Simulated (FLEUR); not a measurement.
# Ni: which moments are parallel?

Ni (space group I4/mmm, No. 139). Collinear spins, PBE in FLEUR. Arrows show the moments; their direction in space is only a way to draw them. Thin lines mark a cell that repeats in the calculation.

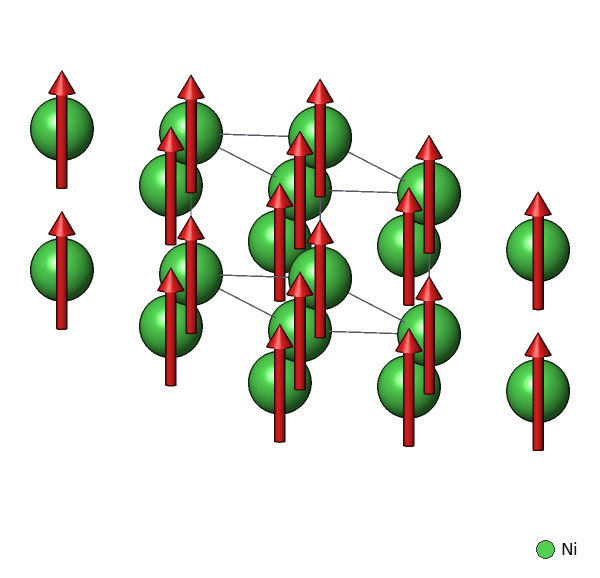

The Ni atoms carry 0.64 μB each, as FLEUR attributes them to the atoms. The cell that ran holds one such atom, so the moments of all Ni atoms are parallel by construction. One run doesn't tell whether another order has a lower energy.

Run time: 90 s on 4 MPI ranks of Arm Neoverse V1, shared host (FLEUR, SCF, PBE, LAPW, spin-polarised, Ni, 1 atom, k-mesh 14×14×14).
